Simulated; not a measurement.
**CdCu2SnS4: unfolded bands**

How much of the parent's band structure survives the superstructure in CdCu2SnS4? Spin–orbit coupling is left out of the bands unless a step names it.

Program: an electronic-structure code. Level of theory: DFT, r2SCAN, plane-wave PAW, default files, scalar-relativistic. Results are calculated unless marked as measured.

### Step 1. Set-up

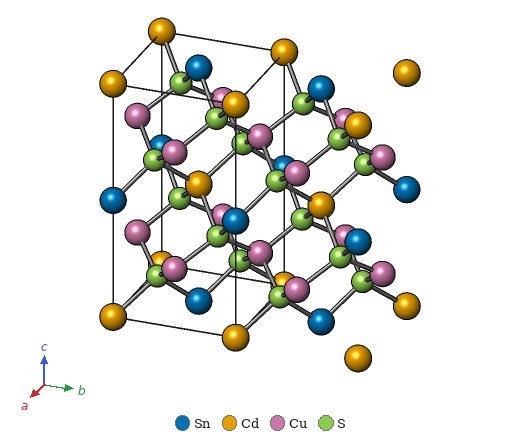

The starting structure, seen from a free direction (tin blue, cadmium orange, copper pink, sulfur green). 1×2×1 cells are drawn. This picture shows the conventional cell, with its axes. Bonds to atoms that aren't drawn are left out. Some periodic images of atoms are drawn too.

### Step 2. Unfolding onto the small cell

The supercell folds the bands of 4 small cells together. Projecting each state on the small cell's wave vectors undoes that and gives the initial-state part of what angle-resolved photoemission maps, without matrix elements.

The input, input.yaml:

```yaml
crystal:
  lattice:
    - [-2.809154, 2.809154, 5.493366]
    - [2.809154, -2.809154, 5.493366]
    - [2.809154, 2.809154, -5.493366]
  atoms:
    - { symbol: Sn, position: [0.5, 0.5, 0.0] }
    - { symbol: Cd, position: [0.0, 0.0, 0.0] }
    - { symbol: Cu, position: [0.25, 0.75, 0.5] }
    - { symbol: Cu, position: [0.75, 0.25, 0.5] }
    - { symbol: S, position: [0.11818, 0.11818, 0.516786] }
    - { symbol: S, position: [0.601394, 0.601394, 0.483214] }
    - { symbol: S, position: [0.88182, 0.398606, 0.0] }
    - { symbol: S, position: [0.398606, 0.88182, 0.0] }
kpoints:
  mp_grid: { grid: [8, 8, 8] }
  band_path:
    path:
      - [[0.0, 0.0, 0.0], [0.0, 0.0, 0.5], [0.25, 0.25, 0.25], [0.0, 0.5, 0.0], [0.0, 0.0, 0.0], [0.5, 0.5, -0.5], [0.315375, 0.684625, -0.315375]]
      - [[-0.315375, 0.315375, 0.315375], [0.0, 0.0, 0.0]]
      - [[0.0, 0.0, 0.5], [-0.130751, 0.130751, 0.5]]
      - [[0.5, 0.5, -0.130751], [0.5, 0.5, -0.5]]
    npoints: 5
scf:
  occupations: { method: fermi_dirac, width: 0.05 }
  n_extra_bands: 11
hamiltonian:
  xc: r2scan
  pseudopotentials: { kind: paw }
output:
  forces: true
  stress: true
  dos:
    projected: true
    de: 0.05
    e_range: [-30, 12]
    nscf_kmesh: { grid: [12, 12, 12] }
  fatbands: true
  eigenstates:
    kpoints:
      - [0.0, 0.0, 0.0]
      - [0.04197783, -0.04197783, 0.04197783]
      - [0.08395567, -0.08395567, 0.08395567]
      - [0.1259335, -0.1259335, 0.1259335]
      - [0.16791133, -0.16791133, 0.16791133]
      - [0.20988917, -0.20988917, 0.20988917]
      # [... 46 more points ...]
      - [0.41977833, -0.41977833, -0.41231033]
      - [0.46175617, -0.46175617, -0.45428817]
    e_range: [-9.0, 4.0]
    unfold: { supercell_matrix: [[2, 0, -1], [0, 2, -1], [-1, -1, 2]] }
```

Started as:

```console
dft run input.yaml --threads 4 --pin off --max-ram 10240MiB --backend cpu --events-out ev --progress --plain --runs-dir out
```

Numbers of over 12 decimals in the logs are rounded to 6 here.

Log:

```text
scf.n_extra_bands = 11 over 48 filled bands (N_el = 96.0): the run solves 59 bands
Engine: dft, x86_64-unknown-linux-gnu
Pseudopotentials: kind: paw
Pseudopotential: Sn, paw, valence charge 14, recommended cutoff 500 eV (meta_gga), Sn.paw
Pseudopotential: Cd, paw, valence charge 20, recommended cutoff 500 eV (meta_gga), Cd.paw
Pseudopotential: Cu, paw, valence charge 19, recommended cutoff 500 eV (meta_gga), Cu.paw
Pseudopotential: S, paw, valence charge 6, recommended cutoff 500 eV (meta_gga), S.paw
Functional definition: r2SCAN
  parameter k0 = 0.174
  parameter k1 = 0.065
  parameter a1 = 4.9479
  exchange = r2scan_x(k0 = k0, k1 = k1, a1 = a1)
  correlation = r2scan_c
Crystal: 8 atoms, lattice volume = 173.400 Å³
Basis set: ecut = 500 eV, 4413 PW (Γ), exchange–correlation on 200×200×200 points (64 copies of the dense FFT grid, shifted against one another)
Bands: 59, of which v1, the nominal top of the filled ones, is band 48 counted from 1 (47 counted from 0)
Symmetry: 8 space group operations
Space group: I-42m (ITA 121), of the structure as read, at distance tolerance 5.6e-5 Å
k-points: 59 of 512 (time reversal used)
Non-local potential: Sn, projectors of the file, l = 0: 2, l = 1: 2, l = 2: 2, l = 3: 2
Non-local potential: Cd, projectors of the file, l = 0: 3, l = 1: 2, l = 2: 2, l = 3: 1
Non-local potential: Cu, projectors of the file, l = 0: 3, l = 1: 2, l = 2: 3, l = 3: 1
Non-local potential: S, projectors of the file, l = 0: 2, l = 1: 2, l = 2: 2
PAW form: soft (Blöchl's): semilocal exchange-correlation on the pseudo side does not see the compensation charge
PAW frozen core: Sn, regenerated for the run's functional (the file was generated under x = pbe(κ = 0.804, μ = 0.219515), c = pbe(β = 0.066725))
PAW frozen core: Cd, regenerated for the run's functional (the file was generated under x = pbe(κ = 0.804, μ = 0.219515), c = pbe(β = 0.066725))
PAW frozen core: Cu, regenerated for the run's functional (the file was generated under x = pbe(κ = 0.804, μ = 0.219515), c = pbe(β = 0.066725))
PAW frozen core: S, regenerated for the run's functional (the file was generated under x = pbe(κ = 0.804, μ = 0.219515), c = pbe(β = 0.066725))
PAW one-centre angular grid: Sn, 590 points (default); XC on 249 of its mesh's 2787 points in the sphere
PAW one-centre angular grid: Cd, 590 points (default); XC on 160 Gauss nodes
PAW one-centre angular grid: Cu, 590 points (default); XC on 160 Gauss nodes
PAW one-centre angular grid: S, 302 points (default); XC on 160 Gauss nodes
Initial density: superposition of atomic densities (neutral atoms: chi_scale 0, normalization atom), corrected by the library's trained network
Initial wavefunctions: pseudopotential atomic-orbital guess
Functional: x = r2scan, c = r2scan; τ floored in thin density (d = 2e-4 eV/Å³)
SCF iter   1: F=—  HF=-31196.824398 eV  |F-HF|=—  |Δ(HF+E_count)|=         —  Δρ=2.33e-2  dr2=6.42e-1  dr2_τ=3.28e-2  ethr=1.77e-3  ⟨swp⟩=6.7  Hψ=14410  notcnv=0  defer=66
preconditioner: auto → Resta (q_TF=auto, 2.472 Å⁻¹)  ε∞=4.7  [insulator: Δε(μ)=0.455 eV  Ē_g=12.438 eV  σ=0.050 eV  W_gap=0.96  n_scr=36 (ndim 8)  ℏωp=23.9 eV  f_vac=0.070  D(μ)=0.00/eV (n_scr^D=0)  ε∞_Penn≈4.7]
SCF iter   2: F=—  HF=-31196.880386 eV  |F-HF|=—  |Δ(HF+E_count)|=   5.60e-2  Δρ=2.09e-2  dr2=4.65e-1  dr2_τ=4.78e-3  ethr=6.69e-4  ⟨swp⟩=2.3  Hψ=7276  notcnv=0  defer=253
SCF iter   3: F=—  HF=-31196.767902 eV  |F-HF|=—  |Δ(HF+E_count)|=   1.12e-1  Δρ=5.45e-3  dr2=3.77e-2  dr2_τ=5.42e-4  ethr=4.84e-4  ⟨swp⟩=2.0  Hψ=4734  notcnv=0  defer=253
SCF iter   4: F=—  HF=-31196.763225 eV  |F-HF|=—  |Δ(HF+E_count)|=   4.68e-3  Δρ=1.57e-3  dr2=2.85e-3  dr2_τ=2.69e-5  ethr=3.93e-5  ⟨swp⟩=2.0  Hψ=5087  notcnv=0  defer=246
SCF iter   5: F=—  HF=-31196.763290 eV  |F-HF|=—  |Δ(HF+E_count)|=   6.48e-5  Δρ=4.63e-4  dr2=2.83e-4  dr2_τ=8.47e-6  ethr=2.97e-6  ⟨swp⟩=2.0  Hψ=4157  notcnv=0  defer=246
SCF iter   6: F=—  HF=-31196.763322 eV  |F-HF|=—  |Δ(HF+E_count)|=   3.23e-5  Δρ=2.89e-4  dr2=1.13e-4  dr2_τ=5.49e-7  ethr=2.95e-7  ⟨swp⟩=2.0  Hψ=4534  notcnv=0  defer=246
SCF iter   7: F=—  HF=-31196.763314 eV  |F-HF|=—  |Δ(HF+E_count)|=   8.27e-6  Δρ=1.34e-4  dr2=2.54e-5  dr2_τ=1.73e-7  ethr=1.17e-7  ⟨swp⟩=1.0  Hψ=3235  notcnv=0  defer=246
SCF iter   8: F=—  HF=-31196.763301 eV  |F-HF|=—  |Δ(HF+E_count)|=   1.24e-5  Δρ=1.32e-5  dr2=3.24e-7  dr2_τ=1.04e-8  ethr=2.65e-8  ⟨swp⟩=2.0  Hψ=4030  notcnv=0  defer=246
SCF iter   9: F=-31196.763301 eV  HF=-31196.763301 eV  |F-HF|=5.75e-10  |Δ(HF+E_count)|=   2.72e-8  Δρ=2.07e-6  dr2=1.33e-8  dr2_τ=2.27e-10  ethr=1.04e-10  ⟨swp⟩=11.2  Hψ=15828  notcnv=0
SCF 1 converged in 9 iterations: F = -31196.763301 eV  dr2 = 1.33e-8
  greatest PAW one-centre occupation: 1.002 electrons in one spin orbital (limit 2), on the Cd atom at site 1 (counted from 0), in its partial waves of l = 1
NSCF: frozen V_eff on 49 k-points
NSCF: frozen V_eff on 163 k-points
[...]
SCF converged after 9 iterations
Free energy (F): -31196.763301 eV
Harris-Foulkes:  -31196.763301 eV  (|F-HF|=5.75e-10)
Internal energy: -31196.762737 eV  (E = F + TS)
E sigma→0 (E₀):  -31196.763019 eV
Entropy (-TS):   -0.000565 eV (-0.071 meV/atom)
Fermi energy:    8.130502 eV
--- Per-component energies (eV) ---
  E_band       = -1719.645081
  E_kinetic    = 1715.758458
  E_local      = -16954.568842  (includes V_loc(G=0)·N_el)
  E_nonlocal   = 926.080720
  E_hartree    = 7734.268031
  E_xc         = -1072.113063
  E_vxc        = -969.666996  (∫ρ·V_xc dr)
  E_paw        = -14080.306297  (= ΣΔE_a)
  E_vpaw       = -1964.469377  (= ΣTr[D̂ρ^β])
  E_aug_tail   = 0.000303  (compensation charges beyond the density's cutoff)
  E_vtau       = 58.689584  (kinetic-family band-sum trace: ∫τ·v_τ [+ j·A + Jᵃ·Aᵃ] dr)
  E_ewald      = -9465.011313
  E_core_change = -0.870734  (= ΣΔE_core)
  E_smearing   = -0.000565  (= −TS)
  E_closure    = 0.000000  (closes the sum)
  Σ components = -31196.763301   (vs F -31196.763301, Δ=0.00e0)
--- Forces (eV/Å), atoms counted from 1 ---
  atom   1  Sn    -0.00000000     0.00000000    -0.00000000
  atom   2  Cd    -0.00000000     0.00000000     0.00000000
  atom   3  Cu    -0.00000000     0.00000000    -0.00000000
  atom   4  Cu    -0.00000000    -0.00000000    -0.00000000
  atom   5  S      0.02750808     0.02750808     0.10633086
  atom   6  S     -0.02750808    -0.02750808     0.10633086
  atom   7  S      0.02750808    -0.02750808    -0.10633086
  atom   8  S     -0.02750808     0.02750808    -0.10633086
  max |Σ_I F_I| component: 3.47e-17 eV/Å
--- Stress (GPa, compression-positive) ---
       -1.559622       0.000000       0.000000
       -0.000000      -1.559622       0.000000
        0.000000       0.000000      -1.732663
  P = ⅓ Tr σ = -1.6173 GPa (-16.173 kbar)
--- Band table (eV; the first three rows and the last of 59) ---
  k-point 0: bands = [... 44 lower, 6.5502, 7.9456, 7.9456, 7.9599, 8.1580, 10.2796, 11.2427, 11.7044, ... 7 higher]
  k-point 1: bands = [... 44 lower, 6.6961, 7.3592, 7.7565, 7.9051, 8.7775, 10.5877, 11.0844, 11.7863, ... 7 higher]
  k-point 2: bands = [... 44 lower, 6.8472, 7.1069, 7.2834, 7.7809, 9.2443, 10.7683, 11.2152, 11.6497, ... 7 higher]
  k-point 58: bands = [... 44 lower, 6.7944, 6.8734, 7.4354, 7.4354, 9.6068, 10.2247, 10.2247, 10.6847, ... 7 higher]
```

Run time: 87 s. Hardware: 4 threads of Intel Xeon 6975P-C (Granite Rapids), shared host; peak memory 1.8 GiB; 5.6 min of CPU time.

The column dr2 measures how far the density is from self-consistency, as an energy; F and HF (Harris–Foulkes) agree once it is small.

This step gave:

| Item | Value |
| --- | --- |
| free energy | -31196.7633 eV |
| energy at zero smearing | -31196.7630 eV |
| smearing term TS | 5.65e-4 eV |
| Fermi energy | 8.131 eV |
| symmetry operations | 8 |
| pressure | -1.617 GPa |
| gap on the k-mesh | 0.1981 eV |
| zero of energy | valence-band maximum |
| share of occupied states in no projected shell | 0.0087 of the occupied states in the window |
| gap on the path | 0.1981 eV |
| least direct gap on the path | 0.1981 eV |
| valence top on path | 0 eV |

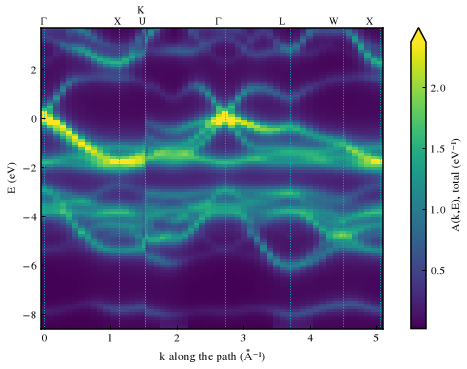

A(k,E), total over k along the path and E. Zero: valence-band maximum.

Electronic bands along the path, in eV, zero at the valence-band maximum; v1 is the highest filled band, c1 the lowest empty one:

| point | v4 | v3 | v2 | v1 | c1 | c2 | c3 | c4 |
| --- | --- | --- | --- | --- | --- | --- | --- | --- |
| Γ | -1.41 | -0.01 | -0.01 | 0.00 | 0.20 | 2.32 | 3.28 | 3.75 |
| X | -1.07 | -0.50 | -0.41 | -0.32 | 0.84 | 2.77 | 2.81 | 4.21 |
| P | -0.76 | -0.76 | -0.49 | -0.42 | 1.11 | 2.44 | 3.55 | 3.55 |
| N | -1.12 | -0.94 | -0.71 | -0.68 | 1.63 | 3.05 | 3.56 | 3.82 |
| Γ | -1.41 | -0.01 | -0.01 | 0.00 | 0.20 | 2.32 | 3.28 | 3.75 |
| M | -1.17 | -1.09 | -0.53 | -0.53 | 1.65 | 2.27 | 2.27 | 2.73 |
| S | -1.12 | -1.11 | -0.73 | -0.50 | 1.66 | 2.59 | 3.35 | 3.37 |
| jump to S0 | -1.12 | -1.11 | -0.73 | -0.50 | 1.66 | 2.59 | 3.35 | 3.37 |
| Γ | -1.41 | -0.01 | -0.01 | 0.00 | 0.20 | 2.32 | 3.28 | 3.75 |
| jump to X | -1.07 | -0.50 | -0.41 | -0.32 | 0.84 | 2.77 | 2.81 | 4.21 |
| R | -1.15 | -0.75 | -0.49 | -0.42 | 1.11 | 2.93 | 3.05 | 3.90 |
| jump to G | -1.15 | -0.75 | -0.49 | -0.42 | 1.11 | 2.93 | 3.05 | 3.90 |
| M | -1.17 | -1.09 | -0.53 | -0.53 | 1.65 | 2.27 | 2.27 | 2.73 |

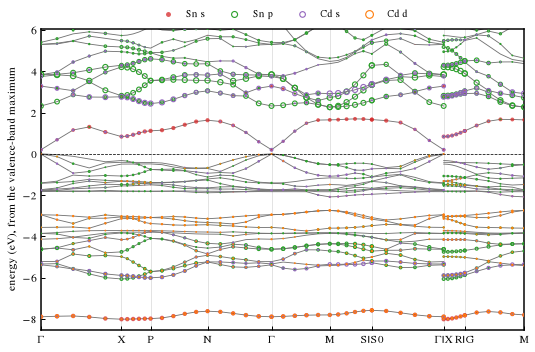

Electronic bands along the path; dots are coloured as in the legend, and their area grows with the weight.

Peaks of A(k,E) at the labelled points: for each region the eleven nearest the zero at most, each over 6 % of that point's highest, and the highest may be left out; weight and spread sum the levels within three half widths or 0.3 eV, so near peaks share levels. Peaks of the spectral function, the first 40 of 56 rows:

| point | weight on | E (eV) | A (1/eV) | weight near the peak | rms spread of levels (eV) |
| --- | --- | --- | --- | --- | --- |
| Γ | total | -5.35 | 0.298 | 0.154 | 0.024 |
| Γ | total | -3.83 | 1.429 | 1.195 | 0.151 |
| Γ | total | -2.95 | 1.389 | 0.747 | 0 |
| Γ | total | -1.79 | 1.608 | 0.991 | 0.068 |
| Γ | total | 0.01 | 4.078 | 2.919 | 0.091 |
| Γ | total | 3.31 | 0.432 | 0.765 | 0.233 |
| X | total | -7.81 | 0.532 | 0.321 | 0 |
| X | total | -5.39 | 1.123 | 0.652 | 0.025 |
| X | total | -4.35 | 1.155 | 1.562 | 0.33 |
| X | total | -3.83 | 1.666 | 1.575 | 0.277 |
| X | total | -2.73 | 0.572 | 0.2 | 0 |
| X | total | -1.75 | 2.688 | 2.403 | 0.293 |
| X | total | -1.17 | 1.248 | 2.094 | 0.272 |
| X | total | 1.67 | 0.599 | 1.18 | 0.259 |
| X | total | 2.27 | 1.538 | 0.949 | 0.091 |
| U | total | -7.71 | 0.549 | 0.33 | 0 |
| U | total | -5.23 | 1.435 | 1.299 | 0.18 |
| U | total | -5.03 | 1.357 | 1.37 | 0.233 |
| U | total | -4.37 | 0.971 | 0.934 | 0.247 |
| U | total | -3.89 | 0.99 | 1.184 | 0.331 |
| U | total | -2.99 | 0.502 | 0.496 | 0.254 |
| U | total | -1.77 | 2.09 | 1.934 | 0.176 |
| U | total | 1.43 | 0.25 | 0.122 | 0 |
| U | total | 2.67 | 0.957 | 0.719 | 0.208 |
| U | total | 3.13 | 0.525 | 1.121 | 0.401 |
| U | total | 3.53 | 0.755 | 0.578 | 0.187 |
| K | total | -7.87 | 0.573 | 0.346 | 0 |
| K | total | -5.61 | 0.817 | 0.429 | 0.016 |
| K | total | -4.85 | 1.525 | 1.047 | 0.147 |
| K | total | -4.01 | 1.235 | 1.425 | 0.322 |
| K | total | -3.07 | 0.963 | 0.838 | 0.245 |
| K | total | -1.65 | 1.77 | 1.463 | 0.249 |
| K | total | -1.11 | 0.96 | 1.691 | 0.384 |
| K | total | -0.67 | 0.731 | 0.96 | 0.379 |
| K | total | -0.19 | 0.605 | 0.563 | 0.241 |
| K | total | 1.27 | 0.331 | 0.176 | 0 |
| K | total | 3.23 | 1.155 | 0.912 | 0.212 |
| L | total | -8.01 | 0.535 | 0.309 | 0 |
| L | total | -6.03 | 0.993 | 0.673 | 0.076 |
| L | total | -3.79 | 1.578 | 1.002 | 0.104 |

Edge weights, by row:

| state (among the solved points) | E (eV) | k1 | k2 | k3 | weight |
| --- | --- | --- | --- | --- | --- |
| valence top | 0 | 0 | 0 | 0 | 0.735 |
| valence top | 0 | 0.5 | 0.5 | 0 | 0.237 |
| valence top | 0 | 0.25 | 0.75 | 0.5 | 0.014 |
| valence top | 0 | 0.75 | 0.25 | 0.5 | 0.014 |
| conduction bottom | 0.198 | 0 | 0 | 0 | 0.76 |
| conduction bottom | 0.198 | 0.5 | 0.5 | 0 | 0.129 |
| conduction bottom | 0.198 | 0.75 | 0.25 | 0.5 | 0.055 |
| conduction bottom | 0.198 | 0.25 | 0.75 | 0.5 | 0.055 |

The DOS has structure finer than the step of the table below, so its rows give means over 2.5 eV, whole bins alone (the curve runs from -24.5 to 6.08 eV). Peaks (eV: height): total -23.02: 60, -8.92: 51.1, -3.82: 21.6, -1.82: 34.5; Cu 3d -3.82: 6.76, -1.82: 32.7, -1.62: 18.5; S 3p -5.52: 5.75, -3.82: 14.3, -3.52: 6.75, -3.02: 8.79; Cd 4d -8.92: 47.9; Sn 5p -13.62: 1.54, -4.42: 0.872, 2.88: 1.82, 3.48: 2.88.

* holds the states left over by the projection beside any projected weight of its own, shared among the starred shells. The DOS by E, zero at the valence-band maximum; means over each step; 7 of 12 lines; values in states/eV/cell:

| E (eV) | total | Cu 3d | S 3p | Cd 4d | Sn 5p | Sn 5s | Cu 4s |
| --- | --- | --- | --- | --- | --- | --- | --- |
| -22.5 | 4.00 | 7.3e-5 | 0.0117 | 0 | 2.9e-4 | 0 | 3.2e-4 |
| -20.0 | 0 | 0 | 0 | 0 | 0 | 0 | 0 |
| -17.5 | 0 | 0 | 0 | 0 | 0 | 0 | 0 |
| -15.0 | 1.74 | 0.0175 | 0.0179 | 0.0234 | 0.0862 | 0.117 | 0.125 |
| -12.5 | 1.46 | 0.0249 | 0.00378 | 0.0294 | 0.113 | 0.00374 | 0.0267 |
| -10.0 | 3.84 | 0.00512 | 0.166 | 3.57 | 0.0125 | 0.0478 | 0.00764 |
| -7.5 | 0.957 | 0.0161 | 0.300 | 0.240 | 0.00173 | 0.286 | 0.0138 |
| -5.0 | 6.12 | 0.855 | 4.20 | 0.0476 | 0.418 | 0.00643 | 0.262 |
| -2.5 | 7.25 | 4.73 | 2.13 | 0.0757 | 0.0826 | 0.0353 | 0.0200 |
| 0.0 | 3.67 | 2.21 | 1.09 | 0.00886 | 0.0514 | 0.0847 | 0.0226 |
| 2.5 | 2.88 | 0.0713 | 0.709 | 0.00222 | 0.803 | 0.185 | 0.105 |

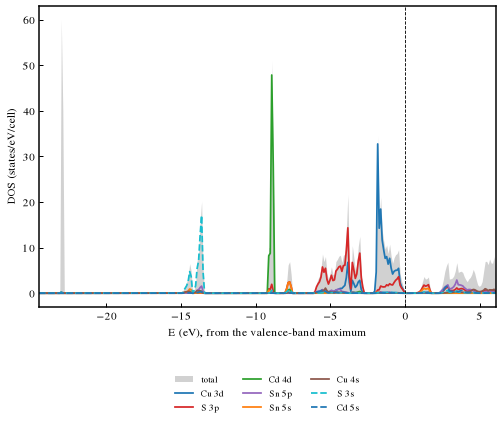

DOS, plotted against E.

Sums over each group's atoms; a table of it gives point samples, which can step over narrow peaks. Table of DOS of the group by E, zero at the valence-band maximum; 7 of 9 lines; values in states/eV:

| E (eV) | Cu3: Cu 3d | S5: S 3p | Cd2: Cd 4d | Sn1: Sn 5p | Sn1: Sn 5s | Cu3: Cu 4s | S5: S 3s |
| --- | --- | --- | --- | --- | --- | --- | --- |
| -17.5 | 0 | 0 | 0 | 0 | 0 | 0 | 0 |
| -15.0 | 2.2e-4 | 0.00154 | 2.5e-4 | 7.3e-4 | 0.0199 | 0.0298 | 0.108 |
| -12.5 | 0 | 0 | 0 | 0 | 0 | 0 | 0 |
| -10.0 | 0 | 0 | 0 | 0 | 0 | 0 | 0 |
| -7.5 | 0.0183 | 0.267 | 0.0894 | 0.00116 | 0.263 | 0.0128 | 0.0875 |
| -5.0 | 0.357 | 2.76 | 0.0584 | 0.392 | 0.00660 | 0.258 | 0.0937 |
| -2.5 | 3.3e-4 | 0.00620 | 2.7e-4 | 0 | 0 | 1.9e-6 | 0 |
| 0.0 | 0.320 | 0.281 | 0.00319 | 0.00336 | 5.9e-4 | 4.6e-4 | 0.00400 |
| 2.5 | 0.0468 | 0.310 | 0.00201 | 0.688 | 0.0192 | 0.0245 | 0.157 |
| 5.0 | 0.0121 | 0.215 | 5.3e-4 | 0.113 | 0.00253 | 0.375 | 0.0362 |

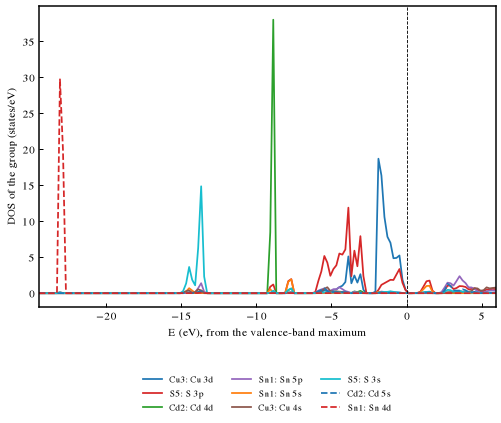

DOS of the group against E.

This run's widths, added to any smearing of the DOS itself: Gaussian 0.45 eV, Lorentzian 0.1 eV plus 0.03 an eV of depth. Table of intensity by binding energy, zero at the valence-band maximum; values in % of the maximum within 13 eV:

| binding energy (eV) | 21.2 eV | 150 eV | 900 eV | 1486.7 eV | 9251.7 eV |
| --- | --- | --- | --- | --- | --- |
| 0.0 | 12.3 | 7.87 | 5.39 | 3.69 | 2.08 |
| 2.5 | 13.0 | 7.07 | 5.22 | 3.72 | 2.48 |
| 5.0 | 38.5 | 8.16 | 8.56 | 7.44 | 14.6 |
| 7.5 | 10.2 | 1.91 | 7.02 | 7.35 | 22.0 |
| 10.0 | 5.00 | 0.556 | 5.57 | 5.59 | 6.32 |
| 12.5 | - | 0.532 | 1.79 | 2.04 | 6.21 |
| 15.0 | - | 1.09 | 3.20 | 3.84 | 15.5 |
| 17.5 | - | 0.111 | 0.808 | 0.858 | 1.49 |
| 20.0 | - | 0.126 | 1.99 | 2.07 | 2.39 |
| 22.5 | - | 2.19 | 46.5 | 48.1 | 51.1 |

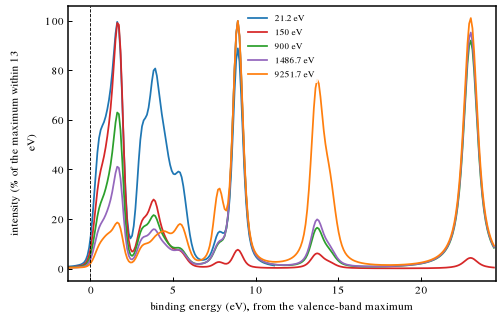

Intensity, plotted against binding energy.

Maxima picked by a test of local sharpness, so broad peaks and shoulders can be missing; peaks within 0.45 eV of a curve's cut are left out. Valence peaks, by row:

| photon energy (eV) | binding energy (eV) | height (% of the maximum within 13 eV) | main shell | its share (%) |
| --- | --- | --- | --- | --- |
| 21.2 | 8.898 | 88.95 | Cd 4d | 94.29 |
| 21.2 | 7.848 | 14.96 | S 3p | 54.38 |
| 21.2 | 5.348 | 39.21 | S 3p | 85.2 |
| 21.2 | 3.898 | 81.02 | S 3p | 76.01 |
| 21.2 | 1.648 | 100 | Cu 3d | 88.2 |
| 150 | 23 | 4.32 | Sn 4d | 98.39 |
| 150 | 13.75 | 6.143 | S 3s | 84.83 |
| 150 | 8.898 | 7.611 | Cd 4d | 86.34 |
| 150 | 3.848 | 27.92 | Cu 3d | 70.43 |
| 150 | 1.648 | 100 | Cu 3d | 98.36 |
| 900 | 23 | 92.24 | Sn 4d | 99.85 |
| 900 | 13.75 | 16.51 | S 3s | 82.35 |
| 900 | 8.898 | 100 | Cd 4d | 98.51 |
| 900 | 3.848 | 21.64 | Cu 3d | 56.3 |
| 900 | 1.648 | 63.49 | Cu 3d | 95.98 |
| 1487 | 23 | 95.48 | Sn 4d | 99.84 |
| 1487 | 13.75 | 19.87 | S 3s | 84.28 |
| 1487 | 8.898 | 100 | Cd 4d | 98.45 |
| 1487 | 3.848 | 15.96 | Cu 3d | 48.67 |
| 1487 | 1.648 | 41.42 | Cu 3d | 93.78 |
| 9252 | 23 | 101.3 | Sn 4d | 99.55 |
| 9252 | 13.75 | 76.44 | S 3s | 86.96 |
| 9252 | 8.898 | 100 | Cd 4d | 93.42 |
| 9252 | 7.798 | 32.54 | Sn 5s | 63.08 |
| 9252 | 5.448 | 18.03 | Cd 5s | 30.04 |
| 9252 | 4.448 | 15.13 | Sn 5p | 29.21 |
| 9252 | 1.648 | 18.65 | Cu 3d | 57.36 |

(Part 1 of 2 ends here.)

[Logs are printed without paths, hosts, clocks, repeated set-up lines and the standing remarks that a program may print on its own settings, such as how far it seeks lower states.]

[Hosts, paths, dates, database ids (printed as entryN), source tags and the programs' standing remarks are cut or masked in the printed files.]

[Maps of the electrostatic potential energy from the program leave out the sawtooth potential of an applied field or a dipole correction, so their vacuum need not be flat; work functions include it.]
